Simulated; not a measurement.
**Geometry relaxation, with input and output: Ga₄P₄H (part 1 of 3)**

Ga₄P₄H (slab, 18 atoms in the cell), computed with DFT PBE+D3(BJ), scalar-relativistic, plane waves, PAW, no spin polarisation.

The structure derives from an entry of the Crystallography Open Database. The input holds or restrains some coordinates. Forces given for the steps count only the free coordinates. It belongs to a series of runs on one base structure; here: H2 put at a hollow Ga-Ga-P site. Figures and captions count atoms from 1; the log counts them from 0 in places.

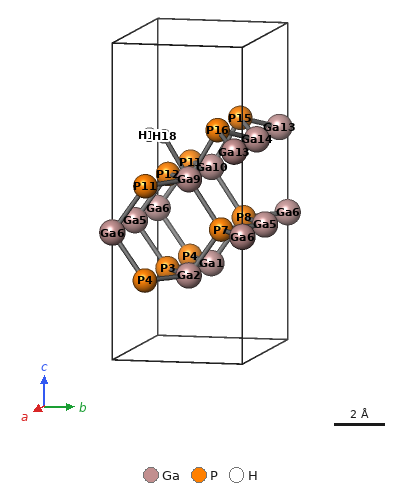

Fig. 1: The input geometry (ball-and-stick view of the cell of the calculation, with the vacuum cut short, seen slightly off an axis; atoms are numbered from 1 in the order of the input). An atom can appear more than once, as a periodic image.

### Input
```yaml
crystal:
  lattice:
    - [7.7015734665, 0.0, 0.0]
    - [0.0, 5.4458348239, 0.0]
    - [0.0, 0.0, 24.7761800998]
  atoms:
    - { symbol: Ga, position: [0.25, 0.5, 0.3430714487] }
    - { symbol: Ga, position: [0.75, 0.5, 0.3430714487] }
    - { symbol: P, position: [0.5, 0.25, 0.3430714487] }
    - { symbol: P, position: [0.0, 0.25, 0.3430714487] }
    - { symbol: Ga, position: [0.5, 0.0, 0.4207829183] }
    - { symbol: Ga, position: [0.0, 0.0, 0.4207829183] }
    - { symbol: P, position: [0.75, 0.75, 0.4207829183] }
    - { symbol: P, position: [0.25, 0.75, 0.4207829183] }
    - { symbol: Ga, position: [0.75, 0.5019075815, 0.5024145617] }
    - { symbol: Ga, position: [0.25, 0.5019075815, 0.5024145617] }
    - { symbol: P, position: [0.0, 0.2541820646, 0.4992036469] }
    - { symbol: P, position: [0.5, 0.2541820646, 0.4992036469] }
    - { symbol: Ga, position: [0.0, -0.0634169358, 0.5614060565] }
    - { symbol: Ga, position: [0.5, -0.0634169358, 0.5614060565] }
    - { symbol: P, position: [0.25, 0.7227391874, 0.5852420374] }
    - { symbol: P, position: [0.75, 0.7227391874, 0.5852420374] }
    - { symbol: H, position: [0.75, 0.1986351053, 0.5739408603] }
    - { symbol: H, position: [0.7904073587, 0.3239398152, 0.5739408603] }
basis:
  ecutwfc: 420
kpoints:
  mp_grid: { grid: [4, 5, 1] }
hamiltonian:
  xc: pbe
  dispersion: d3bj
scf:
  occupations: { method: gaussian, width: 0.05 }
output:
  forces: true
  eigenvalues: true
  write_density: true
  write_potential: true
  elf: true
  volumetric_format: npy
relax:
  adjacent_minimum: "off"
  f_tol: 0.03
  max_steps: 70
  constraints: [{ sites: [0, 1, 2, 3, 4, 5, 6, 7] }]
efield:
  axis: 3
  dipole_correction: true
  ramp_width: 0.04
```

Hardware: 4 threads of Intel Xeon @ 2.50GHz (Skylake/Cascade Lake), 32 GiB of memory available, shared host.

Launch command:
```bash
dft run input.yaml --threads 4 --pin off --max-ram 10240MiB --backend cpu --events-out ev --progress --plain --runs-dir out
```

### What the program printed
```
Engine: dft, x86_64-unknown-linux-gnu
Pseudopotentials: kind: paw
Pseudopotential: Ga, paw, valence charge 13, recommended cutoff 420 eV (normal), Ga.paw
Pseudopotential: P, paw, valence charge 5, recommended cutoff 420 eV (normal), P.paw
Pseudopotential: H, paw, valence charge 1, recommended cutoff 420 eV (normal), H.paw
Functional definition: PBE
  parameter kappa = 0.804
  parameter beta = 0.06672455060314922
  exchange = pbe_x(kappa = kappa, mu = beta*pi^2/3)
  correlation = pbe_c(beta = beta)
Crystal: 18 atoms, lattice volume = 1039.150 Å³
Basis set: ecut = 420 eV, 20309 PW (Γ), exchange–correlation on 108×80×360 points (8 copies of the dense FFT grid, shifted against one another)
Bands: 91, of which v1, the nominal top of the filled ones, is band 73 counted from 1 (72 counted from 0)
Symmetry: 1 space group operations
Space group: P1 (ITA 1), of the structure as read, at distance tolerance 1.0e-4 Å
k-points: 11 of 20 (time reversal used)
Non-local potential: Ga, projectors of the file, l = 0: 2, l = 1: 2, l = 2: 3, l = 3: 1
Non-local potential: P, projectors of the file, l = 0: 2, l = 1: 2, l = 2: 2
Non-local potential: H, projectors of the file, l = 0: 2, l = 1: 1
PAW form: soft (Blöchl's): semilocal exchange-correlation on the pseudo side does not see the compensation charge
PAW one-centre angular grid: Ga, 590 points (default); XC on 64 Gauss nodes
PAW one-centre angular grid: P, 110 points (default); XC on 64 Gauss nodes
PAW one-centre angular grid: H, 110 points (default); XC on 64 Gauss nodes
Initial density: superposition of atomic densities (neutral atoms: chi_scale 0, normalization atom), corrected by the library's trained network
Initial wavefunctions: pseudopotential atomic-orbital guess
Functional: x = pbe(κ = 0.804, μ = 0.2195149727645171), c = pbe(β = 0.06672455060314922)
SCF iter   1: F=—  HF=-36345.601972 eV  |F-HF|=—  |Δ(HF+E_count)|=         —  Δρ=2.22e-3  dr2=1.92e-1  ethr=1.77e-3  p=0.028 e·Å  D=4.90e-3 V/Å  ΔV_dip=-0.12 eV  dr2_dipole=2.93e-2  V_vac-E_F(+/−)=4.50/4.62 eV  ⟨swp⟩=8.8  Hψ=5043  notcnv=0  defer=56
efield: sawtooth ramp at fractional position 0.9442 (placed from the atoms, in the widest stretch of the axis that holds none; the zero of the levels goes with the place), width 0.0400; the density the first Hamiltonian is built on has a dipole p = 0.028 e·Å; the dipole correction subtracts the counter field D = 4.90e-3 V/Å, which shifts the + side's vacuum level by -0.12 eV against the − side's; the planar-averaged density in the ramp window peaks in size at 7.7e-6 e/Å³
preconditioner: auto → Resta (q_TF=auto, 1.967 Å⁻¹)  ε∞=2.1  [insulator: Δε(μ)=0.946 eV  Ē_g=13.526 eV  σ=0.050 eV  W_gap=1.00  n_scr=132 (ndim 8)  ℏωp=13.9 eV  f_vac=0.627  D(μ)=0.00/eV (n_scr^D=0)  ε∞_Penn≈2.1  vacuum switching on, ρ_ref=1.3e-2 e/Å³]
SCF iter   2: F=—  HF=-36345.606351 eV  |F-HF|=—  |Δ(HF+E_count)|=   4.38e-3  Δρ=1.62e-3  dr2=3.32e-1  ethr=1.31e-4  p=-0.121 e·Å  D=-2.10e-2 V/Å  ΔV_dip=0.52 eV  dr2_dipole=1.28e-1  V_vac-E_F(+/−)=5.01/4.49 eV  ⟨swp⟩=3.5  Hψ=1812  notcnv=0  defer=147
SCF iter   3: F=—  HF=-36345.573998 eV  |F-HF|=—  |Δ(HF+E_count)|=   3.24e-2  Δρ=9.13e-4  dr2=5.86e-2  ethr=1.31e-4  p=0.023 e·Å  D=4.06e-3 V/Å  ΔV_dip=-0.10 eV  dr2_dipole=2.01e-2  V_vac-E_F(+/−)=4.56/4.66 eV  ⟨swp⟩=3.6  Hψ=1133  notcnv=0  defer=147
SCF iter   4: F=—  HF=-36345.568970 eV  |F-HF|=—  |Δ(HF+E_count)|=   5.03e-3  Δρ=4.48e-4  dr2=4.36e-3  ethr=4.01e-5  p=-0.014 e·Å  D=-2.45e-3 V/Å  ΔV_dip=0.06 eV  dr2_dipole=1.15e-4  V_vac-E_F(+/−)=4.65/4.59 eV  ⟨swp⟩=1.9  Hψ=1174  notcnv=0  defer=144
SCF iter   5: F=—  HF=-36345.569294 eV  |F-HF|=—  |Δ(HF+E_count)|=   3.24e-4  Δρ=1.65e-4  dr2=3.00e-4  ethr=2.99e-6  p=-0.017 e·Å  D=-2.98e-3 V/Å  ΔV_dip=0.07 eV  dr2_dipole=6.89e-8  V_vac-E_F(+/−)=4.67/4.60 eV  ⟨swp⟩=2.0  Hψ=1083  notcnv=0  defer=144
SCF iter   6: F=—  HF=-36345.569444 eV  |F-HF|=—  |Δ(HF+E_count)|=   1.49e-4  Δρ=5.21e-5  dr2=3.78e-5  ethr=2.06e-7  p=-0.017 e·Å  D=-3.02e-3 V/Å  ΔV_dip=0.07 eV  dr2_dipole=2.49e-8  V_vac-E_F(+/−)=4.67/4.59 eV  ⟨swp⟩=2.0  Hψ=1484  notcnv=0  defer=144
SCF iter   7: F=-36345.569459 eV  HF=-36345.569457 eV  |F-HF|=2.00e-6  |Δ(HF+E_count)|=   1.36e-5  Δρ=1.93e-5  dr2=3.89e-6  ethr=1.54e-8  p=-0.017 e·Å  D=-3.00e-3 V/Å  ΔV_dip=0.07 eV  dr2_dipole=2.50e-8  V_vac-E_F(+/−)=4.67/4.59 eV  ⟨swp⟩=25.2  Hψ=12718  notcnv=0
SCF 1 converged in 7 iterations: F = -36345.569459 eV  dr2 = 3.89e-6
  greatest PAW one-centre occupation: 0.995 electrons in one spin orbital (limit 2), on the Ga atom at site 12 (counted from 0), in its partial waves of l = 2
relax step   1: F+E_penalty+E_count = -36345.56945923 eV  Δ(F+E_penalty+E_count) = +0.000e0 eV  max|allowed force component| = 9.437e-1 eV/Å  Δτ_max = 0.0000 Å  (7 SCF iters, dr2 threshold 2.25e-5 eV, accepted)
Initial density: handed on by an earlier stage of this run
Initial wavefunctions: those handed on with the density
iter 1 solved again at ethr=1.17e-4 eV; its pass at ethr=3.10e-3 eV (dr2=1.71e-1 eV) is discarded
SCF iter   1: F=—  HF=-36345.884988 eV  |F-HF|=—  |Δ(HF+E_count)|=         —  Δρ=5.52e-3  dr2=1.73e-1  ethr=1.17e-4  p=-0.017 e·Å  D=-3.00e-3 V/Å  ΔV_dip=0.07 eV  dr2_dipole=3.11e-4  V_vac-E_F(+/−)=4.67/4.59 eV  ⟨swp⟩=1.7  Hψ=3473  notcnv=0  defer=146
efield: sawtooth ramp at fractional position 0.9442 (handed on by an earlier solve), width 0.0400; the density the first Hamiltonian is built on has a dipole p = -0.017 e·Å; the dipole correction subtracts the counter field D = -3.00e-3 V/Å, which shifts the + side's vacuum level by +0.07 eV against the − side's; the planar-averaged density in the ramp window peaks in size at 4.8e-6 e/Å³
preconditioner: auto → Resta (q_TF=auto, 1.967 Å⁻¹)  ε∞=2.1  [insulator: Δε(μ)=0.893 eV  Ē_g=13.531 eV  σ=0.050 eV  W_gap=1.00  n_scr=132 (ndim 8)  ℏωp=13.9 eV  f_vac=0.626  D(μ)=0.00/eV (n_scr^D=0)  ε∞_Penn≈2.1  vacuum switching on, ρ_ref=1.3e-2 e/Å³]
SCF iter   2: F=—  HF=-36345.853163 eV  |F-HF|=—  |Δ(HF+E_count)|=   3.18e-2  Δρ=2.67e-3  dr2=3.77e-2  ethr=1.17e-4  p=-0.032 e·Å  D=-5.58e-3 V/Å  ΔV_dip=0.14 eV  dr2_dipole=5.64e-4  V_vac-E_F(+/−)=4.73/4.59 eV  ⟨swp⟩=2.0  Hψ=1133  notcnv=0  defer=146
SCF iter   3: F=—  HF=-36345.855213 eV  |F-HF|=—  |Δ(HF+E_count)|=   2.05e-3  Δρ=6.63e-4  dr2=6.16e-2  ethr=2.58e-5  p=0.022 e·Å  D=3.75e-3 V/Å  ΔV_dip=-0.09 eV  dr2_dipole=2.40e-2  V_vac-E_F(+/−)=4.56/4.65 eV  ⟨swp⟩=2.0  Hψ=1316  notcnv=0  defer=146
SCF iter   4: F=—  HF=-36345.848714 eV  |F-HF|=—  |Δ(HF+E_count)|=   6.50e-3  Δρ=2.76e-4  dr2=8.86e-3  ethr=2.58e-5  p=-0.039 e·Å  D=-6.86e-3 V/Å  ΔV_dip=0.17 eV  dr2_dipole=3.19e-3  V_vac-E_F(+/−)=4.75/4.58 eV  ⟨swp⟩=2.1  Hψ=1141  notcnv=0  defer=146
SCF iter   5: F=—  HF=-36345.847662 eV  |F-HF|=—  |Δ(HF+E_count)|=   1.05e-3  Δρ=8.33e-5  dr2=2.13e-4  ethr=6.07e-6  p=-0.026 e·Å  D=-4.45e-3 V/Å  ΔV_dip=0.11 eV  dr2_dipole=5.72e-5  V_vac-E_F(+/−)=4.71/4.60 eV  ⟨swp⟩=1.1  Hψ=1143  notcnv=0  defer=146
SCF iter   6: F=-36345.847634 eV  HF=-36345.847646 eV  |F-HF|=1.17e-5  |Δ(HF+E_count)|=   1.60e-5  Δρ=2.87e-5  dr2=2.06e-5  ethr=3.81e-8  p=-0.023 e·Å  D=-4.07e-3 V/Å  ΔV_dip=0.10 eV  dr2_dipole=1.03e-6  V_vac-E_F(+/−)=4.70/4.60 eV  ⟨swp⟩=22.5  Hψ=12193  notcnv=0
SCF 2 converged in 6 iterations: F = -36345.847634 eV  dr2 = 2.06e-5
  Residual-converged pass: ⟨swp⟩=1.0  Hψ=1045  notcnv=0  max |occ|·‖R‖ = 7.0e-9 eV (tolerance 1.0e-8 eV)  dr2=2.06e-5  dr2_onsite=6.51e-7  max |Δocc| = 2.0e-44
relax step   2: F+E_penalty+E_count = -36345.84763432 eV  Δ(F+E_penalty+E_count) = -2.782e-1 eV  max|allowed force component| = 5.744e-1 eV/Å  Δτ_max = 0.1948 Å  (6 SCF iters, dr2 threshold 5.57e-5 eV, accepted)
[... from here on the SCF iterations and repeated set-up lines of each step are left out, up to the last step ...]
SCF 3 converged in 6 iterations: F = -36346.002937 eV  dr2 = 1.72e-5
relax step   3: F+E_penalty+E_count = -36346.00293743 eV  Δ(F+E_penalty+E_count) = -1.553e-1 eV  max|allowed force component| = 3.535e-1 eV/Å  Δτ_max = 0.1997 Å  (6 SCF iters, dr2 threshold 2.06e-5 eV, accepted)
SCF 4 converged in 6 iterations: F = -36346.132656 eV  dr2 = 8.49e-6
relax step   4: F+E_penalty+E_count = -36346.13265603 eV  Δ(F+E_penalty+E_count) = -1.297e-1 eV  max|allowed force component| = 3.564e-1 eV/Å  Δτ_max = 0.1991 Å  (6 SCF iters, dr2 threshold 4.63e-5 eV, accepted)
SCF 5 converged in 6 iterations: F = -36346.228846 eV  dr2 = 4.36e-6
relax step   5: F+E_penalty+E_count = -36346.22884619 eV  Δ(F+E_penalty+E_count) = -9.619e-2 eV  max|allowed force component| = 4.062e-1 eV/Å  Δτ_max = 0.1951 Å  (6 SCF iters, dr2 threshold 4.81e-5 eV, accepted)
SCF 6 converged in 6 iterations: F = -36346.304790 eV  dr2 = 7.67e-6
relax step   6: F+E_penalty+E_count = -36346.30479023 eV  Δ(F+E_penalty+E_count) = -7.594e-2 eV  max|allowed force component| = 3.127e-1 eV/Å  Δτ_max = 0.1970 Å  (6 SCF iters, dr2 threshold 1.00e-4 eV, accepted)
SCF 7 converged in 6 iterations: F = -36346.366993 eV  dr2 = 1.02e-5
relax step   7: F+E_penalty+E_count = -36346.36699269 eV  Δ(F+E_penalty+E_count) = -6.220e-2 eV  max|allowed force component| = 1.838e-1 eV/Å  Δτ_max = 0.1970 Å  (6 SCF iters, dr2 threshold 5.79e-5 eV, accepted)
SCF 8 converged in 7 iterations: F = -36346.417416 eV  dr2 = 3.84e-6
relax step   8: F+E_penalty+E_count = -36346.41741601 eV  Δ(F+E_penalty+E_count) = -5.042e-2 eV  max|allowed force component| = 1.509e-1 eV/Å  Δτ_max = 0.1959 Å  (7 SCF iters, dr2 threshold 1.17e-5 eV, accepted)
SCF 9 converged in 7 iterations: F = -36346.458381 eV  dr2 = 4.02e-6
relax step   9: F+E_penalty+E_count = -36346.45838082 eV  Δ(F+E_penalty+E_count) = -4.096e-2 eV  max|allowed force component| = 1.149e-1 eV/Å  Δτ_max = 0.1949 Å  (7 SCF iters, dr2 threshold 7.87e-6 eV, accepted)
SCF 10 converged in 7 iterations: F = -36346.491716 eV  dr2 = 2.10e-6
relax step  10: F+E_penalty+E_count = -36346.49171611 eV  Δ(F+E_penalty+E_count) = -3.334e-2 eV  max|allowed force component| = 8.703e-2 eV/Å  Δτ_max = 0.1953 Å  (7 SCF iters, dr2 threshold 7.65e-6 eV, accepted)
SCF 11 converged in 7 iterations: F = -36346.517994 eV  dr2 = 3.45e-6
relax step  11: F+E_penalty+E_count = -36346.51799399 eV  Δ(F+E_penalty+E_count) = -2.628e-2 eV  max|allowed force component| = 7.688e-2 eV/Å  Δτ_max = 0.1940 Å  (7 SCF iters, dr2 threshold 4.35e-6 eV, accepted)
SCF 12 converged in 7 iterations: F = -36346.535785 eV  dr2 = 2.36e-6
relax step  12: F+E_penalty+E_count = -36346.53578513 eV  Δ(F+E_penalty+E_count) = -1.779e-2 eV  max|allowed force component| = 1.038e-1 eV/Å  Δτ_max = 0.1943 Å  (7 SCF iters, dr2 threshold 3.39e-6 eV, accepted)
SCF 13 converged in 7 iterations: F = -36346.550339 eV  dr2 = 2.25e-6
relax step  13: F+E_penalty+E_count = -36346.55033884 eV  Δ(F+E_penalty+E_count) = -1.455e-2 eV  max|allowed force component| = 4.391e-2 eV/Å  Δτ_max = 0.1910 Å  (7 SCF iters, dr2 threshold 8.42e-6 eV, accepted)
SCF 14 converged in 9 iterations: F = -36346.558422 eV  dr2 = 7.40e-9
relax step  14: F+E_penalty+E_count = -36346.55842219 eV  Δ(F+E_penalty+E_count) = -8.083e-3 eV  max|allowed force component| = 3.648e-2 eV/Å  Δτ_max = 0.1904 Å  (9 SCF iters, accepted)
SCF 15 converged in 9 iterations: F = -36346.562820 eV  dr2 = 1.26e-8
relax step  15: F+E_penalty+E_count = -36346.56281952 eV  Δ(F+E_penalty+E_count) = -4.397e-3 eV  max|allowed force component| = 8.689e-3 eV/Å  Δτ_max = 0.1958 Å  (9 SCF iters, accepted)
SCF 16 converged in 8 iterations: F = -36346.564799 eV  dr2 = 5.88e-8
relax step  16: F+E_penalty+E_count = -36346.56479865 eV  Δ(F+E_penalty+E_count) = -1.979e-3 eV  max|allowed force component| = 2.778e-2 eV/Å  Δτ_max = 0.1879 Å  (8 SCF iters, accepted)
SCF 17 converged in 8 iterations: F = -36346.566405 eV  dr2 = 4.18e-8
relax step  17: F+E_penalty+E_count = -36346.56640549 eV  Δ(F+E_penalty+E_count) = -1.607e-3 eV  max|allowed force component| = 3.970e-2 eV/Å  Δτ_max = 0.1841 Å  (8 SCF iters, accepted)
SCF 18 converged in 7 iterations: F = -36346.569461 eV  dr2 = 5.71e-7
relax step  18: F+E_penalty+E_count = -36346.56946109 eV  Δ(F+E_penalty+E_count) = -3.056e-3 eV  max|allowed force component| = 4.009e-2 eV/Å  Δτ_max = 0.1945 Å  (7 SCF iters, dr2 threshold 1.58e-6 eV, accepted)
SCF 19 converged in 7 iterations: F = -36346.572869 eV  dr2 = 3.34e-7
relax step  19: F+E_penalty+E_count = -36346.57286890 eV  Δ(F+E_penalty+E_count) = -3.408e-3 eV  max|allowed force component| = 6.332e-2 eV/Å  Δτ_max = 0.1936 Å  (7 SCF iters, dr2 threshold 1.61e-6 eV, accepted)
SCF 20 converged in 7 iterations: F = -36346.578154 eV  dr2 = 1.11e-6
relax step  20: F+E_penalty+E_count = -36346.57815355 eV  Δ(F+E_penalty+E_count) = -5.285e-3 eV  max|allowed force component| = 4.043e-2 eV/Å  Δτ_max = 0.1921 Å  (7 SCF iters, dr2 threshold 4.01e-6 eV, accepted)
SCF 21 converged in 8 iterations: F = -36346.583639 eV  dr2 = 8.09e-8
relax step  21: F+E_penalty+E_count = -36346.58363917 eV  Δ(F+E_penalty+E_count) = -5.486e-3 eV  max|allowed force component| = 1.818e-2 eV/Å  Δτ_max = 0.1943 Å  (8 SCF iters, accepted)
```

Run time: the PBE+D3(BJ) relaxation behind this (18 atoms in its input) took 12 min on 4 threads of Intel Xeon Platinum 8259CL (Skylake/Cascade Lake). The machine was shared, and the program was a development build.
